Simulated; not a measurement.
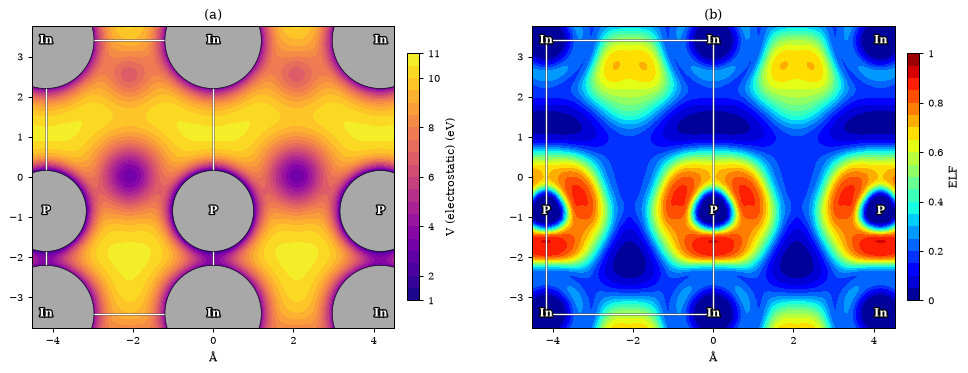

Figure 1: InP. (a) electrostatic potential energy of an electron; (b) ELF on the (010) plane of the conventional cell. Grey discs cover the atomic cores in the potential map.

Space group P6₃mc; a structure from a database of computed crystals, not necessarily the ambient phase.

Method: Kohn-Sham DFT of a periodic cell, PBE0, built-in PAW.

In a PAW calculation such maps are meaningful between the atoms, not at the nuclei.

```xyz
4
Lattice="4.1701 0.0000 0.0000 -2.0850 3.6114 0.0000 0.0000 0.0000 6.8084" Properties=species:S:1:pos:R:3 pbc="T T T"
In    0.0000    2.4076    6.8073
In    2.0850    1.2038    3.4032
P     0.0000    2.4076    2.5542
P     2.0850    1.2038    5.9583
```

Describe what can be read from this map.

- Atoms in the plane: In and P.
- In–P (2.56 Å): the ELF peaks at about 0.90 in the valence shell of P, 0.8 Å from its nucleus, and is about 0.55 at the midpoint.
- Outside the cores the potential energy rises away from the atoms and is highest about 2.4 Å from the nearest atoms; its zero is arbitrary.

Does the calculation give a band gap?

It is gapped, with a Kohn–Sham gap of 2.2 eV on the k-point mesh (the band edges may lie off the mesh, which would make the gap smaller).

The PBE0 cell relaxation behind this (4 atoms in its input) took 1.8 min on 2 threads of Intel Xeon at 2.7 GHz, with a peak memory of 0.99 GiB. Command: `dft run input.yaml --threads 2 --pin off --max-ram 5632MiB --backend cpu --events-out ev --progress --plain --runs-dir out`. The host was shared, so the time is rough. The program was a development build.
